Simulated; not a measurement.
**Molecular dynamics, with input and output: C$_{6}$H$_{8}$O$_{2}$ (part 1 of 2)**

C$_{6}$H$_{8}$O$_{2}$, computed with RKS BLYP/6-31G*.

The geometry comes from this level: PBE0-D4/def2-TZVP. Figures and captions count atoms from 1; the log counts them from 0 in places.

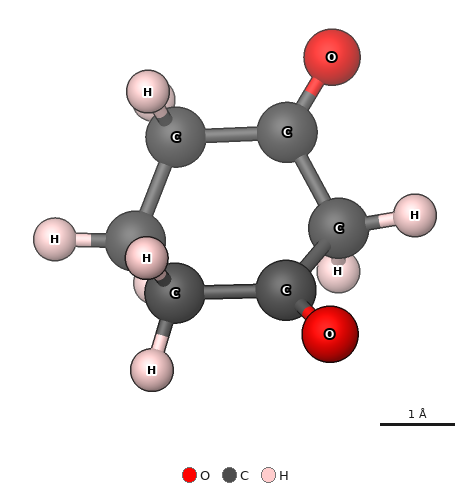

**Figure 1.** The structure as given in the input (ball-and-stick view, seen at a tilt).

Input file:
```yaml
crystal:
  periodic: [false, false, false]
  atoms:
    - {symbol: O, position_ang: [0.461845, 0.142727, 2.681426]}
    - {symbol: C, position_ang: [0.210954, -0.020304, 1.516423]}
    - {symbol: C, position_ang: [1.255215, -0.475610, 0.520360]}
    - {symbol: C, position_ang: [0.687611, -0.764328, -0.860885]}
    - {symbol: C, position_ang: [-0.119303, 0.419181, -1.372370]}
    - {symbol: C, position_ang: [-1.179439, 0.889691, -0.400345]}
    - {symbol: O, position_ang: [-1.978202, 1.743057, -0.684178]}
    - {symbol: C, position_ang: [-1.174230, 0.225598, 0.959190]}
    - {symbol: H, position_ang: [1.773117, -1.336916, 0.949295]}
    - {symbol: H, position_ang: [1.999840, 0.328111, 0.468599]}
    - {symbol: H, position_ang: [0.055206, -1.657806, -0.823882]}
    - {symbol: H, position_ang: [1.496549, -0.994656, -1.557275]}
    - {symbol: H, position_ang: [0.535138, 1.280770, -1.552275]}
    - {symbol: H, position_ang: [-0.609692, 0.210976, -2.326473]}
    - {symbol: H, position_ang: [-1.789187, 0.777560, 1.667381]}
    - {symbol: H, position_ang: [-1.625412, -0.768051, 0.815021]}
basis:
  gaussian: {orbitals: "6-31G*"}
hamiltonian: {xc: {name: BLYP}}
md: {timestep: 1 fs, n_steps: 20, ensemble: nvt_langevin, temperature: 1000, initial_velocities: maxwell_boltzmann, friction: 0.01, seed: 534}
```

Run as:
```bash
dft run in.yaml --threads 2 --pin off --events-out ev --progress --plain --max-ram 31744MiB --backend cpu
```

What the program printed:
```
Functional definition: BLYP
  name "BLYP"
  cite "Becke, Phys. Rev. A 38, 3098 (1988) doi:10.1103/PhysRevA.38.3098"
  cite "Lee, Yang & Parr, Phys. Rev. B 37, 785 (1988) doi:10.1103/PhysRevB.37.785"
  parameter beta = 0.0042
  parameter a = 0.04918
  parameter b = 0.132
  parameter c = 0.2533
  parameter d = 0.349
  exchange = b88_x(beta = beta)
  correlation = lyp_c(a = a, b = b, c = c, d = d)
1608 factors; their error is unknown
mean field evaluation 1: about -10428.0976 eV, gradient 8.3e1 eV
mean field evaluation 2: about -10402.2043 eV, gradient 1.4e2 eV
mean field evaluation 4: about -10442.3361 eV, gradient 7.8e0 eV
mean field evaluation 8: about -10442.4718 eV, gradient 1.7e-1 eV
mean field evaluation 16: about -10442.3361 eV, gradient 5.3e-3 eV
mean field -10442.33610660 eV, -383.7487738478 hartree, gradient 2.7e-5 eV, S^2 0.000000; 0 other end points of the search recorded, 0 dependent functions left out
the calculation of the forces begins
reference -10442.33637323 eV, -383.7487836466 hartree; 30, 30 occupied and 106, 106 virtual orbitals, 1608 factors
md step     0: t =     0.00 fs  T =   937.5 K  F+E_penalty+E_count = -10442.33610660 eV  E_kin = 1.938900 eV  (31 SCF iters)
these checks for a lower state are left out or cut short: starts, cluster_reference, orbital_swaps, neighbouring_geometries, increment
1608 factors; their error is unknown
mean field -10442.24434010 eV, -383.7454014911 hartree, gradient 2.3e-5 eV, S^2 0.000000; 0 other end points of the search recorded, 0 dependent functions left out
[... from here on the field's lines of each further geometry are left out, up to the last ...]
md step     1: t =     1.00 fs  T =   866.3 K  F+E_penalty+E_count = -10442.24434010 eV  E_kin = 1.791571 eV  (32 SCF iters)
md step     2: t =     2.00 fs  T =   792.5 K  F+E_penalty+E_count = -10442.02897754 eV  E_kin = 1.638963 eV  (32 SCF iters)
md step     3: t =     3.00 fs  T =   706.4 K  F+E_penalty+E_count = -10441.77659550 eV  E_kin = 1.460994 eV  (32 SCF iters)
md step     4: t =     4.00 fs  T =   610.9 K  F+E_penalty+E_count = -10441.53320836 eV  E_kin = 1.263446 eV  (33 SCF iters)
md step     5: t =     5.00 fs  T =   506.1 K  F+E_penalty+E_count = -10441.30462734 eV  E_kin = 1.046621 eV  (33 SCF iters)
md step     6: t =     6.00 fs  T =   435.1 K  F+E_penalty+E_count = -10441.11690616 eV  E_kin = 0.899771 eV  (33 SCF iters)
md step     7: t =     7.00 fs  T =   396.8 K  F+E_penalty+E_count = -10441.02643202 eV  E_kin = 0.820731 eV  (34 SCF iters)
md step     8: t =     8.00 fs  T =   447.1 K  F+E_penalty+E_count = -10441.07593159 eV  E_kin = 0.924574 eV  (33 SCF iters)
md step     9: t =     9.00 fs  T =   552.4 K  F+E_penalty+E_count = -10441.24458036 eV  E_kin = 1.142445 eV  (33 SCF iters)
md step    10: t =    10.00 fs  T =   610.1 K  F+E_penalty+E_count = -10441.43895031 eV  E_kin = 1.261707 eV  (33 SCF iters)
md step    11: t =    11.00 fs  T =   704.4 K  F+E_penalty+E_count = -10441.59303609 eV  E_kin = 1.456728 eV  (32 SCF iters)
md step    12: t =    12.00 fs  T =   742.6 K  F+E_penalty+E_count = -10441.66119822 eV  E_kin = 1.535717 eV  (32 SCF iters)
md step    13: t =    13.00 fs  T =   709.7 K  F+E_penalty+E_count = -10441.62970467 eV  E_kin = 1.467860 eV  (32 SCF iters)
md step    14: t =    14.00 fs  T =   654.9 K  F+E_penalty+E_count = -10441.56184542 eV  E_kin = 1.354361 eV  (32 SCF iters)
md step    15: t =    15.00 fs  T =   600.7 K  F+E_penalty+E_count = -10441.47593071 eV  E_kin = 1.242399 eV  (33 SCF iters)
md step    16: t =    16.00 fs  T =   600.6 K  F+E_penalty+E_count = -10441.36761070 eV  E_kin = 1.242074 eV  (33 SCF iters)
md step    17: t =    17.00 fs  T =   583.3 K  F+E_penalty+E_count = -10441.26291151 eV  E_kin = 1.206454 eV  (34 SCF iters)
md step    18: t =    18.00 fs  T =   572.9 K  F+E_penalty+E_count = -10441.20620035 eV  E_kin = 1.184810 eV  (55 SCF iters)
md step    19: t =    19.00 fs  T =   644.6 K  F+E_penalty+E_count = -10441.23851882 eV  E_kin = 1.333201 eV  (34 SCF iters)
the calculation of the forces begins
reference -10441.31385293 eV, -383.7112067184 hartree; 30, 30 occupied and 106, 106 virtual orbitals, 1608 factors
1608 factors; their error is unknown
mean field evaluation 192: about -10441.4617 eV, gradient 5.2e-4 eV
mean field -10441.31357911 eV, -383.7111966557 hartree, gradient 9.7e-6 eV, S^2 0.000000; 1 other end points of the search recorded, 0 dependent functions left out
the calculation of the forces begins
reference -10441.31385293 eV, -383.7112067184 hartree; 30, 30 occupied and 106, 106 virtual orbitals, 1608 factors
md step    20: t =    20.00 fs  T =   696.4 K  F+E_penalty+E_count = -10441.31357911 eV  E_kin = 1.440337 eV  (56 SCF iters)
```

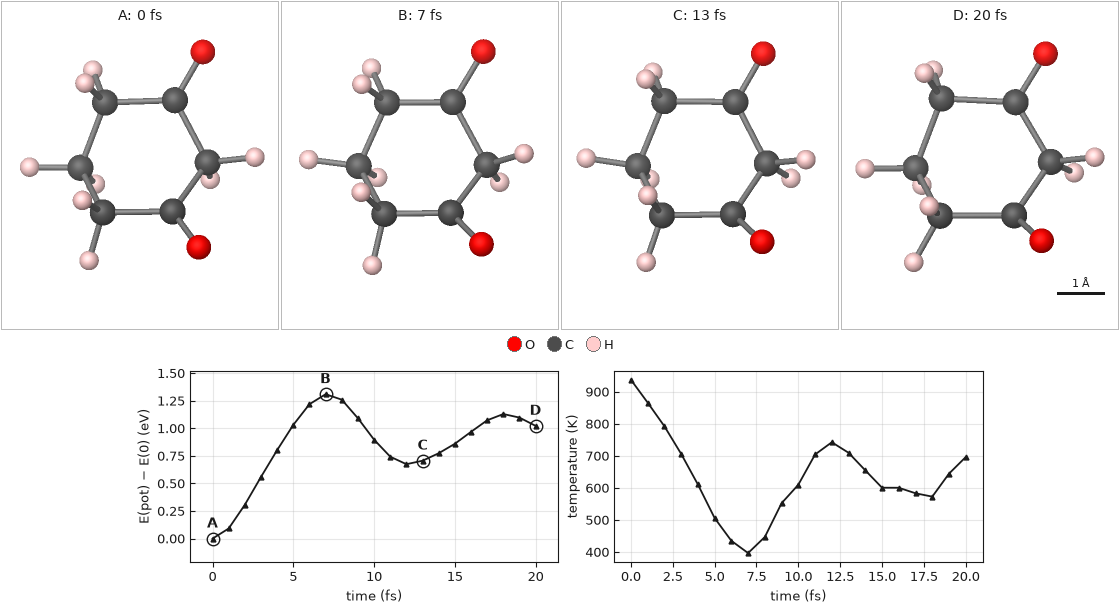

**Figure 2.** Frames of the molecular dynamics (ball-and-stick, seen at a tilt) above the curves, on which the letters mark them. The trajectory kept here has 21 frames over 20 fs. The temperature starts at 938 K, ranges from 397 to 938 K and averages 647 K over the second half. The potential energy ends 1.023 eV above its first value. After an unweighted best fit of the last frame on the first, the root-mean-square displacement is 0.23 Å, and H16 has moved furthest (0.53 Å).

```
Total energy: -10441.31385293 eV, -383.7112067184 hartree
Atom 0 at     0.278972     0.218429     2.734055 Å, force     0.329681    -0.075192     0.105738 eV/Å
Atom 1 at     0.141521     0.006488     1.529801 Å, force     1.526448    -0.129789     1.229699 eV/Å
Atom 2 at     1.422341    -0.394995     0.657982 Å, force    -2.278773    -2.327115    -0.372381 eV/Å
Atom 3 at     0.928655    -0.769678    -0.848277 Å, force     0.830574     1.790437    -0.129242 eV/Å
Atom 4 at     0.019203     0.395276    -1.439973 Å, force    -1.579413    -2.343128    -0.299109 eV/Å
Atom 5 at    -1.220109     0.719377    -0.488260 Å, force     1.107148     0.211819     0.068344 eV/Å
Atom 6 at    -1.910365     1.704971    -0.647177 Å, force    -1.062373     0.874438    -1.333649 eV/Å
Atom 7 at    -1.220902     0.202776     0.953040 Å, force    -1.358265    -0.418013    -0.224324 eV/Å
Atom 8 at     1.820152    -1.377858     1.111273 Å, force    -0.218919     1.402731    -0.263819 eV/Å
Atom 9 at     2.148020     0.418770     0.794367 Å, force     0.148668    -0.086348    -0.457444 eV/Å
Atom 10 at     0.471241    -1.804801    -0.968809 Å, force     0.255293     1.105426     0.457237 eV/Å
Atom 11 at     1.800647    -0.717021    -1.523980 Å, force     0.220586    -0.523859     0.180966 eV/Å
Atom 12 at     0.445520     1.361832    -1.501005 Å, force     1.410423     1.301469     0.419581 eV/Å
Atom 13 at    -0.149991     0.232285    -2.570168 Å, force    -0.646571    -0.244592     1.430575 eV/Å
Atom 14 at    -1.835810     0.927705     1.549798 Å, force     0.851743     0.047899    -0.257180 eV/Å
Atom 15 at    -1.871571    -0.675031     1.148493 Å, force     0.463750    -0.586182    -0.554992 eV/Å
Dipole moment:     0.297419    -0.466250    -0.444586 e Å
```

Trajectory as extended XYZ (Å, eV, eV/Å), 13 of the 21 frames kept, from step=0 to step=20:
```
16
Properties=species:S:1:pos:R:3:forces:R:3 step=0 time_fs=0.0 energy=-10442.33611 temperature=937.5
O     0.4618    0.1427    2.6814    0.4867   0.3132   2.0953
C     0.2110   -0.0203    1.5164   -0.3080  -0.1968  -1.0529
C     1.2552   -0.4756    0.5204    0.3089  -0.1098   0.0216
C     0.6876   -0.7643   -0.8609    0.1714  -0.2623  -0.2485
C    -0.1193    0.4192   -1.3724    0.0617   0.0513  -0.3185
C    -1.1794    0.8897   -0.4003    0.6675  -0.8421   0.2964
O    -1.9782    1.7431   -0.6842   -1.4136   1.5635  -0.5284
C    -1.1742    0.2256    0.9592   -0.2689  -0.1005   0.1474
H     1.7731   -1.3369    0.9493    0.2175  -0.2838   0.1184
H     1.9998    0.3281    0.4686    0.2902   0.2337  -0.0371
H     0.0552   -1.6578   -0.8239   -0.1923  -0.3043  -0.0042
H     1.4965   -0.9947   -1.5573    0.2711  -0.1096  -0.2488
H     0.5351    1.2808   -1.5523    0.2380   0.2674  -0.1105
H    -0.6097    0.2110   -2.3265   -0.1240  -0.0626  -0.3501
H    -1.7892    0.7776    1.6674   -0.2234   0.1541   0.2353
H    -1.6254   -0.7681    0.8150   -0.1829  -0.3113  -0.0155
16
Properties=species:S:1:pos:R:3:forces:R:3 step=2 time_fs=2.0 energy=-10442.02898 temperature=792.5
O     0.4498    0.1469    2.6971   -0.1510  -0.0219  -0.9072
C     0.2113   -0.0167    1.4869   -0.5283   0.1708   2.2626
C     1.2419   -0.4692    0.5380    0.6954   0.9932  -0.9458
C     0.7212   -0.7470   -0.8499    0.3526  -0.3509  -0.7810
C    -0.1298    0.4068   -1.3672    1.9127   0.8897  -0.5725
C    -1.1742    0.8583   -0.4194   -0.4472   0.5507   0.4960
O    -1.9784    1.7398   -0.6718   -0.5986   0.7184  -0.5902
C    -1.1890    0.2171    0.9313    0.7586   0.8881   0.8642
H     1.7540   -1.2936    0.9552    0.8043  -1.3843   0.6355
H     1.9993    0.3135    0.4529    0.3953   0.4994   0.2224
H     0.1178   -1.6192   -0.7730   -0.7952  -1.4006  -0.2223
H     1.5656   -0.9902   -1.5316   -0.3122   0.1221   0.0699
H     0.6260    1.2455   -1.5053   -0.8888  -0.1665  -0.0798
H    -0.6211    0.2667   -2.3206    0.0002  -0.3049  -0.7705
H    -1.6827    0.9024    1.6300   -0.5603  -0.3948   0.1031
H    -1.6629   -0.7457    0.8211   -0.6375  -0.8086   0.2156
16
Properties=species:S:1:pos:R:3:forces:R:3 step=3 time_fs=3.0 energy=-10441.77660 temperature=706.4
O     0.4432    0.1497    2.7033   -0.3418  -0.1134  -1.8975
C     0.2102   -0.0139    1.4744   -0.6712   0.2376   3.4946
C     1.2360   -0.4669    0.5472    1.4193   1.3236  -1.2424
C     0.7391   -0.7380   -0.8455   -0.1220  -0.9975  -0.7561
C    -0.1325    0.4015   -1.3656    2.6417   1.0882  -0.8365
C    -1.1714    0.8419   -0.4294   -1.0058   1.2349   0.6579
O    -1.9778    1.7383   -0.6658   -0.2040   0.2813  -0.6502
C    -1.1938    0.2144    0.9202    0.8213   1.0476   1.2100
H     1.7616   -1.2833    0.9609    0.7635  -1.4479   0.6691
H     2.0109    0.3118    0.4516    0.1605   0.3788   0.3475
H     0.1361   -1.6171   -0.7441   -0.6393  -1.2526  -0.3755
H     1.5955   -0.9951   -1.5087   -0.4110   0.2016   0.0217
H     0.6644    1.2293   -1.4868   -1.3281  -0.2473  -0.0908
H    -0.6240    0.2904   -2.3225    0.1130  -0.3817  -0.8289
H    -1.6361    0.9630    1.6106   -0.6143  -0.8291  -0.0953
H    -1.6874   -0.7478    0.8257   -0.5819  -0.5240   0.3724
16
Properties=species:S:1:pos:R:3:forces:R:3 step=5 time_fs=5.0 energy=-10441.30463 temperature=506.1
O     0.4283    0.1529    2.7125   -0.5270  -0.1610  -2.7853
C     0.2080   -0.0089    1.4628   -0.9734   0.1932   4.7522
C     1.2305   -0.4593    0.5671    3.2516   0.6296  -1.3060
C     0.7723   -0.7215   -0.8413   -1.5241  -2.8186  -0.0730
C    -0.1316    0.3931   -1.3657    2.9496   0.8871  -1.8836
C    -1.1661    0.8088   -0.4480   -2.0985   2.5480   0.8788
O    -1.9789    1.7344   -0.6541    0.5783  -0.6127  -0.8030
C    -1.1980    0.2121    0.8983    0.5878   0.6557   1.8242
H     1.8101   -1.2925    0.9883   -0.1595  -0.3004   0.1063
H     2.0339    0.3160    0.4524   -0.2573   0.1674   0.5655
H     0.1597   -1.6450   -0.6990    0.1317  -0.1283  -0.7218
H     1.6474   -1.0054   -1.4452   -0.2524   0.2689  -0.4125
H     0.6988    1.1895   -1.4480   -1.4964   0.1336  -0.2216
H    -0.6327    0.3347   -2.3505    0.6363  -0.4618  -0.1887
H    -1.5672    1.0497    1.5664   -0.7500  -1.4342  -0.3100
H    -1.7430   -0.7616    0.8366   -0.0964   0.4334   0.5785
```

The run behind this (16 atoms in its input) took 61 s of wall time on 2 threads of AMD EPYC 7R13. The host was shared, and the program was a development build.
